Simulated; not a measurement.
# CuH2O2 (Spertiniite): orbital moments and g values

Aim: the g tensor that the resonance of CuH2O2 (Spertiniite) should show, with the hyperfine coupling at the magnetic ion.

Program: an electronic-structure code. Level of theory: DFT, PBE+U, plane-wave PAW, PAW set soft_2, collinear spin, scalar-relativistic. Results are calculated unless marked as measured.

### Step 1. Set-up

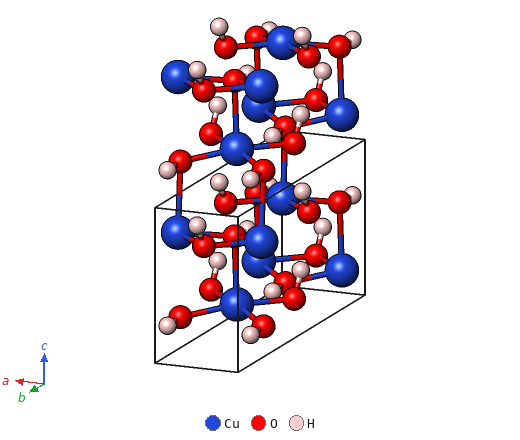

Start, viewed from a free direction; copper blue, oxygen red, hydrogen pink. 1×1×2 cells are drawn. This picture shows the conventional cell, with its axes. Some periodic images of atoms are drawn too.

Structure file:

```cif
data_structure
_symmetry_space_group_name_H-M 'P 1'
_symmetry_Int_Tables_number 1
_cell_length_a 5.4977
_cell_length_b 5.4977
_cell_length_c 5.2564
_cell_angle_alpha 90.000
_cell_angle_beta 90.000
_cell_angle_gamma 148.906
_cell_volume 82.05
loop_
_atom_site_label
_atom_site_type_symbol
_atom_site_fract_x
_atom_site_fract_y
_atom_site_fract_z
_atom_site_occupancy
Cu1 Cu 0.18200 0.81800 0.75000 1
Cu2 Cu 0.81800 0.18200 0.25000 1
O3 O 0.79940 0.20060 0.69670 1
O4 O 0.20060 0.79940 0.19670 1
O5 O 0.55830 0.44170 0.75340 1
O6 O 0.44170 0.55830 0.25340 1
H7 H 0.90010 0.09990 0.69140 1
H8 H 0.09990 0.90010 0.19140 1
H9 H 0.50580 0.49420 0.91180 1
H10 H 0.49420 0.50580 0.41180 1
```

The structure is an entry of the Crystallography Open Database.

The 2 Cu moments of the cell that is run start parallel. In a paramagnet exchange averages the ions' tensors into one line, which the cell's tensor stands for; it tells nothing where the spins pair up instead.

### Step 2. The main run

One collinear run gives the spin density, also at the nuclei; a second pass then couples the two spin channels by spin-orbit coupling for several directions of the moment, which gives orbital moments and direction energies. U = 5 eV on Cu is meant to offset the tendency of semilocal functionals to spread the spin.

Input file input.yaml:

```yaml
crystal:
  lattice:
    - [1.47355, -5.2965, 0.0]
    - [1.47355, 5.2965, 0.0]
    - [0.0, 0.0, 5.2564]
  atoms:
    - { symbol: Cu, position: [0.182, 0.818, 0.75], spin: 1.0 }
    - { symbol: Cu, position: [0.818, 0.182, 0.25], spin: 1.0 }
    - { symbol: O, position: [0.7994, 0.2006, 0.6967] }
    - { symbol: O, position: [0.2006, 0.7994, 0.1967] }
    - { symbol: O, position: [0.5583, 0.4417, 0.7534] }
    - { symbol: O, position: [0.4417, 0.5583, 0.2534] }
    - { symbol: H, position: [0.9001, 0.0999, 0.6914] }
    - { symbol: H, position: [0.0999, 0.9001, 0.1914] }
    - { symbol: H, position: [0.5058, 0.4942, 0.9118] }
    - { symbol: H, position: [0.4942, 0.5058, 0.4118] }
magnetization:
  spin_polarized: true
kpoints:
  mp_grid: { grid: [6, 6, 4] }
scf:
  lower_state_search: "off"
  occupations: { method: fermi_dirac, width: 0.01 }
hamiltonian:
  xc: pbe
  hubbard: [{ species: Cu, l: d, u_eff: 5 }]
output:
  efg:
    contact_densities: true
    quadrupole_moments_barn: { Cu: -0.22, O: -0.02558, H: 0.00285783 }
  forces: true
  eigenstates:
    nscf_kmesh: { grid: [6, 6, 4] }
    top_band: c46
    magnetocrystalline_anisotropy:
      directions:
# [... lines on directions and stored grids left out ...]
```

The run is started by

```console
dft run input.yaml --threads 2 --pin off --max-ram 5120MiB --backend cpu --events-out ev --progress --plain --runs-dir out
```

Numbers of over 12 decimals in the logs are rounded to 6 here.

Log:

```text
[...]
Engine: dft, aarch64-unknown-linux-gnu
Pseudopotentials: kind: paw
Pseudopotential: Cu, paw, valence charge 19, recommended cutoff 420 eV (normal), Cu.paw
Pseudopotential: O, paw, valence charge 6, recommended cutoff 420 eV (normal), O.paw
Pseudopotential: H, paw, valence charge 1, recommended cutoff 420 eV (normal), H.paw
Functional definition: PBE
  parameter kappa = 0.804
  parameter beta = 0.066725
  exchange = pbe_x(kappa = kappa, mu = beta*pi^2/3)
  correlation = pbe_c(beta = beta)
Crystal: 10 atoms, lattice volume = 82.049 Å³
Basis set: ecut = 420 eV, 1605 PW (Γ), exchange–correlation on 80×80×72 points (8 copies of the dense FFT grid, shifted against one another)
Bands: 44, of which v1, the nominal top of the filled ones, is band 33 counted from 1 (32 counted from 0)
Symmetry: 4 space group operations
Space group: Cmc21 (ITA 36), of the structure as read, at distance tolerance 4.3e-5 Å
Magnetic group: BNS 36.172 (UNI 270), of the structure as read, at distance tolerance 4.3e-5 Å
k-points: 39 of 144 (time reversal used)
Non-local potential: Cu, projectors of the file, l = 0: 3, l = 1: 2, l = 2: 3, l = 3: 1
Non-local potential: O, projectors of the file, l = 0: 2, l = 1: 2, l = 2: 1
Non-local potential: H, projectors of the file, l = 0: 2, l = 1: 1
PAW form: soft (Blöchl's): semilocal exchange-correlation on the pseudo side does not see the compensation charge
PAW one-centre angular grid: Cu, 590 points (default); XC on 64 Gauss nodes
PAW one-centre angular grid: O, 110 points (default); XC on 64 Gauss nodes
PAW one-centre angular grid: H, 110 points (default); XC on 64 Gauss nodes
Initial density: superposition of atomic densities (chi_scale 0.1, normalization cell, long waves kept (reshape's long-wave potential 0.25 eV rms))
Starting moments: Σ|m| = 2 μB on 2 of 10 sites
Initial wavefunctions: pseudopotential atomic-orbital guess
Functional: x = pbe(κ = 0.804, μ = 0.219515), c = pbe(β = 0.066725)
SCF iter   1: F=—  HF=-15582.049734 eV  |F-HF|=—  |Δ(HF+E_count)|=         —  Δρ=1.49e-1 (↑3.30e-2 ↓1.49e-1)  dr2=2.04e1  dr2_m=3.64e0  M=0.503 μB ∫|m|=0.531 μB  β_m=0.30  ethr=3.10e-3  ⟨swp⟩=5.7  Hψ=12559  notcnv=0  defer=4
preconditioner: auto → Kerker (q_TF=auto, 2.631 Å⁻¹)  [metal: Δε(μ)=0.014 eV  Ē_g=16.104 eV  σ=0.010 eV  W_gap=0.34  n_scr=24 (ndim 8)  ℏωp=29.0 eV  f_vac=0.002  D(μ)=4.27/eV (n_scr^D=44)]
spin=Collinear: Kerker preconditioning applied to the charge; magnetization (m = ρ↑ − ρ↓) channel mixes plain (no charge-response kernel on spin).
SCF iter   2: F=—  HF=-15578.901208 eV  |F-HF|=—  |Δ(HF+E_count)|=    3.15e0  Δρ=6.31e-2 (↑3.55e-2 ↓6.31e-2)  dr2=4.55e0  dr2_m=1.27e0  M=0.622 μB ∫|m|=0.662 μB  β_m=0.30  ethr=3.10e-3  ⟨swp⟩=2.7  Hψ=7369  notcnv=0  defer=321
SCF iter   3: F=—  HF=-15578.392934 eV  |F-HF|=—  |Δ(HF+E_count)|=   5.08e-1  Δρ=3.08e-2 (↑2.64e-2 ↓3.08e-2)  dr2=2.13e0  dr2_m=3.47e-1  M=0.998 μB ∫|m|=1.037 μB  β_m=0.30  ethr=3.10e-3  ⟨swp⟩=2.0  Hψ=4590  notcnv=0  defer=328
SCF iter   4: F=—  HF=-15578.295411 eV  |F-HF|=—  |Δ(HF+E_count)|=   9.75e-2  Δρ=1.64e-2 (↑1.62e-2 ↓1.64e-2)  dr2=5.48e-1  dr2_m=7.91e-2  M=1.333 μB ∫|m|=1.378 μB  β_m=0.30  ethr=3.10e-3  ⟨swp⟩=2.3  Hψ=5174  notcnv=0  defer=328
SCF iter   5: F=—  HF=-15578.543118 eV  |F-HF|=—  |Δ(HF+E_count)|=   2.48e-1  Δρ=1.86e-2 (↑1.16e-2 ↓1.86e-2)  dr2=3.27e-1  dr2_m=7.68e-2  M=1.468 μB ∫|m|=1.524 μB  β_m=1.00  ethr=8.30e-4  ⟨swp⟩=2.1  Hψ=5580  notcnv=0  defer=379
SCF iter   6: F=—  HF=-15578.582825 eV  |F-HF|=—  |Δ(HF+E_count)|=   3.97e-2  Δρ=1.05e-2 (↑1.05e-2 ↓8.97e-3)  dr2=4.36e-2  dr2_m=6.08e-2  M=1.782 μB ∫|m|=1.863 μB  β_m=1.00  ethr=4.96e-4  ⟨swp⟩=2.3  Hψ=4678  notcnv=0  defer=379
SCF iter   7: F=—  HF=-15578.760211 eV  |F-HF|=—  |Δ(HF+E_count)|=   1.77e-1  Δρ=7.16e-3 (↑7.16e-3 ↓6.62e-3)  dr2=2.04e-2  dr2_m=3.10e-2  M=1.993 μB ∫|m|=2.089 μB  β_m=1.00  ethr=6.61e-5  ⟨swp⟩=2.2  Hψ=6282  notcnv=0  defer=379
SCF iter   8: F=—  HF=-15578.910667 eV  |F-HF|=—  |Δ(HF+E_count)|=   1.50e-1  Δρ=4.70e-3 (↑3.90e-3 ↓4.70e-3)  dr2=3.67e-2  dr2_m=4.24e-4  M=2.000 μB ∫|m|=2.108 μB  β_m=0.30  ethr=3.10e-5  ⟨swp⟩=3.0  Hψ=6596  notcnv=0  defer=379
SCF iter   9: F=—  HF=-15578.997796 eV  |F-HF|=—  |Δ(HF+E_count)|=   8.71e-2  Δρ=4.19e-3 (↑2.07e-3 ↓4.19e-3)  dr2=7.42e-3  dr2_m=6.11e-3  M=2.000 μB ∫|m|=2.116 μB  β_m=1.00  ethr=3.10e-5  ⟨swp⟩=2.6  Hψ=6273  notcnv=0  defer=396
SCF iter  10: F=—  HF=-15579.055614 eV  |F-HF|=—  |Δ(HF+E_count)|=   5.78e-2  Δρ=5.25e-3 (↑1.59e-3 ↓5.25e-3)  dr2=2.79e-2  dr2_m=2.61e-3  M=2.000 μB ∫|m|=2.119 μB  β_m=1.00  ethr=1.12e-5  ⟨swp⟩=2.2  Hψ=4863  notcnv=0  defer=396
[...]
spin-set hold released at iteration 12 (site moments contracting): the magnetisation degrees of freedom join the quasi-Newton model from the next iteration; the mixer history was flushed
SCF iter  13: F=—  HF=-15579.141469 eV  |F-HF|=—  |Δ(HF+E_count)|=   1.73e-2  Δρ=3.10e-3 (↑8.37e-4 ↓3.10e-3)  dr2=1.13e-2  dr2_m=1.06e-3  M=2.000 μB ∫|m|=2.121 μB  β_m=0.56  ethr=1.12e-5  ⟨swp⟩=2.1  Hψ=4823  notcnv=0  defer=398
SCF iter  14: F=—  HF=-15579.163742 eV  |F-HF|=—  |Δ(HF+E_count)|=   2.23e-2  Δρ=2.51e-3 (↑5.40e-4 ↓2.51e-3)  dr2=7.64e-3  dr2_m=1.02e-3  M=2.000 μB ∫|m|=2.122 μB  β_m=0.66  ethr=1.12e-5  ⟨swp⟩=2.8  Hψ=6227  notcnv=0  defer=398
SCF iter  15: F=—  HF=-15579.161765 eV  |F-HF|=—  |Δ(HF+E_count)|=   1.98e-3  Δρ=1.43e-3 (↑1.08e-3 ↓1.43e-3)  dr2=2.32e-3  dr2_m=4.34e-5  M=2.000 μB ∫|m|=2.120 μB  β_m=0.61  ethr=1.12e-5  ⟨swp⟩=2.3  Hψ=6296  notcnv=0  defer=400
SCF iter  16: F=—  HF=-15579.162015 eV  |F-HF|=—  |Δ(HF+E_count)|=   2.50e-4  Δρ=6.13e-4 (↑4.78e-4 ↓6.13e-4)  dr2=5.77e-4  dr2_m=7.24e-6  M=2.000 μB ∫|m|=2.120 μB  β_m=0.80  ethr=3.52e-6  ⟨swp⟩=2.0  Hψ=5173  notcnv=0  defer=403
SCF iter  17: F=—  HF=-15579.162165 eV  |F-HF|=—  |Δ(HF+E_count)|=   1.50e-4  Δρ=1.84e-4 (↑1.75e-4 ↓1.84e-4)  dr2=1.38e-4  dr2_m=1.11e-7  M=2.000 μB ∫|m|=2.120 μB  β_m=0.75  ethr=8.75e-7  ⟨swp⟩=2.0  Hψ=4748  notcnv=0  defer=403
SCF iter  18: F=—  HF=-15579.162147 eV  |F-HF|=—  |Δ(HF+E_count)|=   1.71e-5  Δρ=6.34e-5 (↑4.79e-5 ↓6.34e-5)  dr2=2.02e-5  dr2_m=4.61e-7  M=2.000 μB ∫|m|=2.120 μB  β_m=0.85  ethr=2.09e-7  ⟨swp⟩=2.0  Hψ=4708  notcnv=0  defer=403
SCF iter  19: F=—  HF=-15579.162158 eV  |F-HF|=—  |Δ(HF+E_count)|=   1.07e-5  Δρ=4.35e-5 (↑3.19e-5 ↓4.35e-5)  dr2=8.15e-6  dr2_m=6.57e-8  M=2.000 μB ∫|m|=2.120 μB  β_m=0.93  ethr=3.07e-8  ⟨swp⟩=2.1  Hψ=4609  notcnv=0  defer=403
SCF iter  20: F=—  HF=-15579.162158 eV  |F-HF|=—  |Δ(HF+E_count)|=   4.31e-7  Δρ=2.45e-5 (↑1.09e-5 ↓2.45e-5)  dr2=7.62e-7  dr2_m=8.85e-8  M=2.000 μB ∫|m|=2.120 μB  β_m=0.90  ethr=1.24e-8  ⟨swp⟩=2.1  Hψ=4664  notcnv=0  defer=403
SCF iter  21: F=—  HF=-15579.162158 eV  |F-HF|=—  |Δ(HF+E_count)|=   2.22e-8  Δρ=8.62e-6 (↑6.87e-6 ↓8.62e-6)  dr2=2.08e-7  dr2_m=3.07e-9  M=2.000 μB ∫|m|=2.120 μB  β_m=0.90  ethr=1.15e-9  ⟨swp⟩=2.0  Hψ=4978  notcnv=0  defer=403
SCF iter  22: F=-15579.162158 eV  HF=-15579.162158 eV  |F-HF|=6.76e-9  |Δ(HF+E_count)|=   5.01e-9  Δρ=3.30e-6 (↑2.37e-6 ↓3.30e-6)  dr2=4.01e-8  dr2_m=1.07e-9  M=2.000 μB ∫|m|=2.120 μB  ethr=1.52e-10  ⟨swp⟩=14.2  Hψ=23438  notcnv=0
SCF 1 converged in 22 iterations: F = -15579.162158 eV  dr2 = 4.01e-8
  greatest PAW one-centre occupation: 1.000 electrons in one spin orbital (limit 2), on the Cu atom at site 1 (counted from 0), in its partial waves of l = 0
NSCF: frozen V_eff on 39 k-points
Magnetocrystalline anisotropy: 0 of 39 k-points coupled
Magnetocrystalline anisotropy: 39 of 39 k-points coupled
WARN: output.eigenstates.magnetocrystalline_anisotropy: its error can be most of it. The directions' energies differ by 1.63e-3 eV, and taking the induced magnetisation to first order in the spin–orbit coupling leaves an estimated error of 4.56e-2 eV. Compare self-consistent runs with magnetization.spin_orbit
SCF converged after 22 iterations
Magnetization: 2.0000 μB (34.0000 up, 32.0000 down)
Absolute magnetization: 2.0886 μB (∫|ρ↑−ρ↓|, with the PAW one-centre terms)
Spin contamination: 0.0018 ħ² per cell (⟨S²⟩ above its minimum at these occupations)
Per-site moments (μB) at R_I (Å): [(0.694828, 0.803733), (0.694828, 0.803733), (0.067788, 0.440170), (0.067788, 0.440170), (0.063144, 0.413021), (0.063144, 0.413021), (0.00488917, 0.440170), (0.00488917, 0.440170), (-8.108041421886735e-5, 0.413021), (-8.108041421885121e-5, 0.413021)]
Free energy (F): -15579.162158 eV
Harris-Foulkes:  -15579.162158 eV  (|F-HF|=6.76e-9)
Internal energy: -15579.162158 eV  (E = F + TS)
E sigma→0 (E₀):  -15579.162158 eV
Fermi energy:    6.535534 eV
[...]
--- Forces (eV/Å), atoms counted from 1 ---
  atom   1  Cu     0.00000000    -0.52388141     0.08317579
  atom   2  Cu     0.00000000     0.52388141     0.08317579
  atom   3  O     -0.00000000    -3.09411262    -0.25433574
  atom   4  O     -0.00000000     3.09411262    -0.25433574
  atom   5  O      0.00000000     0.85900120     0.13354790
  atom   6  O      0.00000000    -0.85900120     0.13354790
  atom   7  H      0.00000000     3.15517232     0.38540478
  atom   8  H      0.00000000    -3.15517232     0.38540478
  atom   9  H     -0.00000000    -0.56313982    -0.34781186
  atom  10  H     -0.00000000     0.56313982    -0.34781186
  max |Σ_I F_I| component: 3.83e-5 eV/Å
--- PAW observables at the nuclei: V_zz in 10²¹ V/m², potentials from the cell's mean, atoms counted from 1 ---
  atom   1  Cu V_zz =   -16.163414   η = 0.0799   by run symmetry: allowed   C_q = +85.9825 MHz
            electrostatic potential = -3751.817792 V   contact ρ = 147548.776894 e/Å³   contact ρ_s (e/Å³): all electrons -1.628666, valence +0.663726
  atom   2  Cu V_zz =   -16.163414   η = 0.0799   by run symmetry: allowed   C_q = +85.9825 MHz
            electrostatic potential = -3751.817792 V   contact ρ = 147548.776894 e/Å³   contact ρ_s (e/Å³): all electrons -1.628666, valence +0.663726
  atom   3  O  V_zz =   +13.379728   η = 0.5347   by run symmetry: allowed   C_q = -8.2757 MHz
            electrostatic potential = -620.355296 V   contact ρ = 2156.094567 e/Å³   contact ρ_s (e/Å³): all electrons +1.318791, valence +1.486290
  atom   4  O  V_zz =   +13.379728   η = 0.5347   by run symmetry: allowed   C_q = -8.2757 MHz
            electrostatic potential = -620.355296 V   contact ρ = 2156.094567 e/Å³   contact ρ_s (e/Å³): all electrons +1.318791, valence +1.486290
  atom   5  O  V_zz =    +9.499385   η = 0.5063   by run symmetry: allowed   C_q = -5.8756 MHz
            electrostatic potential = -620.243978 V   contact ρ = 2156.031786 e/Å³   contact ρ_s (e/Å³): all electrons +0.837128, valence +1.036623
  atom   6  O  V_zz =    +9.499385   η = 0.5063   by run symmetry: allowed   C_q = -5.8756 MHz
            electrostatic potential = -620.243978 V   contact ρ = 2156.031786 e/Å³   contact ρ_s (e/Å³): all electrons +0.837128, valence +1.036623
[...]
--- Band table (eV; the first three rows and the last of 78) ---
[...]
Occupation matrices written to <dir>
```

Elapsed: 1.9 min, on 2 threads of Arm Neoverse V2, shared host; peak memory 0.74 GiB; 3.8 min of CPU time.

The cell carries 2.00 μB, S = 1/2 on each ion. Cu (atom 1) has 5 O at 1.95 to 2.36 Å round it and 0.69 μB in its sphere.

The spin-orbit pass, by direction of the magnetisation (its table summed over the atoms):

```
direction  energy (meV)  orbital moment (μB)  on atom 2 (μB)
  [1 0 0]        0.0000               0.0817          0.0431
  [0 1 0]        0.4128               0.0801          0.0429
  [0 0 1]        1.6255               0.2278          0.1197
  [1 1 0]        0.1725               0.0809          0.0430
  [1 0 1]        0.7896               0.1550          0.0815
  [0 1 1]        1.0182               0.1539          0.0950
  [1 1 1]        0.6537               0.1299          0.0778
```

With g(n) = 2.0023 + L(n)/S, L and S summed over the cell's ions (S = 1), fitted to a symmetric tensor and averaged over the point group, the principal values are:

```
     g  axis x  axis y  axis z
2.0824    0.00    1.00    0.00
2.0840    1.00    0.00    0.00
2.2301    0.00    0.00    1.00
```

One ion alone (atom 2, its own sphere) gives 2.083, 2.089, 2.246. The cell's tensor averages over ions whose axes differ and adds the ligands' share.

For S = 1/2 there is no zero-field splitting, so the direction energies aren't used.

The run warns that its direction energies are in doubt. They aren't used for S = 1/2.

Isotropic hyperfine couplings from the spin density at the nuclei:

```
atom  nucleus  atoms with this value  A_iso (MHz)
   1     ⁶³Cu                      2       -286.0
   3      ¹⁷O                      2       -118.3
   5      ¹⁷O                      2        -75.1
   7       ¹H                      2         22.5
   9       ¹H                      2         -5.6
```

The ion's own value rests on core polarisation and comes out too small in this program at this level.

### Step 3. Levels and settings side by side

No level is known beforehand to be right for these quantities, so U, numerical settings and the datasets are varied. Also left out: PBE, where the gap closes (under 0.06 eV), so that a single-ion reading fails.

Times are on 2 threads of Arm Neoverse V2, shared host.

```
                            run   mesh     time  moment (μB)      g₁      g₂      g₃  A_iso ⁶³Cu (MHz)  A_iso ¹⁷O (MHz)
                  PBE+U Cu 5 eV  6×6×4  1.9 min         1.00  2.0824  2.0840  2.2301            -286.0           -118.3
                PBE+U Cu 7.5 eV  6×6×4  1.9 min         1.00       -       -       -            -277.1           -110.6
PBE+U Cu 5 eV, smearing 0.05 eV  6×6×4  1.9 min         1.00  2.0824  2.0840  2.2302            -286.0           -118.3
    PBE+U Cu 5 eV, JTH datasets  6×6×4    5 min         1.00  2.0831  2.0849  2.2311            -281.6           -118.7
```

### Step 4. Summary of results

* spin: S = 1/2 on Cu (as for Cu²⁺ d⁹), 5 O at 1.95 to 2.36 Å
* g: 2.0824, 2.0840, 2.2301
* A_iso on Cu, atom 1: -286.0 MHz (⁶³Cu)
* A_iso on O, atom 3: -118.3 MHz (¹⁷O)
* A_iso on O, atom 5: -75.1 MHz (¹⁷O)
* A_iso on H, atom 7: 22.5 MHz (¹H)

What this shows: As a paramagnet of local spins, CuH2O2 (Spertiniite) has S = 1/2 on each ion and g = 2.0824, 2.0840, 2.2301 (PBE+U Cu 5 eV); the run puts the contact coupling on Cu at -286 MHz. The shift is positive: in a shell more than half full the orbital moment adds to the spin. One large and two small shifts mark a hole in the d(x²−y²) orbital of a flat or pyramidal site. The run with smearing 0.05 eV moves g by less than 0.0001. Other datasets (JTH, at their own cutoff of 1380 eV) move it by 0.0010. Forces of up to 3.2 eV/Å remain on the given positions, so the site's shape, and with it g and the couplings, may be off. Orbital moments are counted in the atomic spheres alone, and such calculations usually give late ions like this one too small a g shift. The contact coupling of a d ion comes from core polarisation, which the runs underestimate, at times by more than half, by the functional and perhaps by the program's treatment of the core; the orbital part of the hyperfine coupling isn't included. The parallel pattern is a device, not a claim about the crystal's order. In it the couplings also hold the fields sent by neighbouring ions, which cancel in part in other patterns, so they aren't those of a dilute ion.

[Logs are printed without paths, hosts, clocks, repeated set-up lines and the standing remarks that a program may print on its own settings, such as how far it seeks lower states.]

[Hosts, paths, dates, database ids (printed as entryN), source tags and the programs' standing remarks are cut or masked in the printed files.]

[A later check with an all-electron program, on Mn²⁺ in one crystal, gave about the same coupling, so for Mn the shortfall against experiment is probably not the program's treatment of the core; other ions were not checked so.]
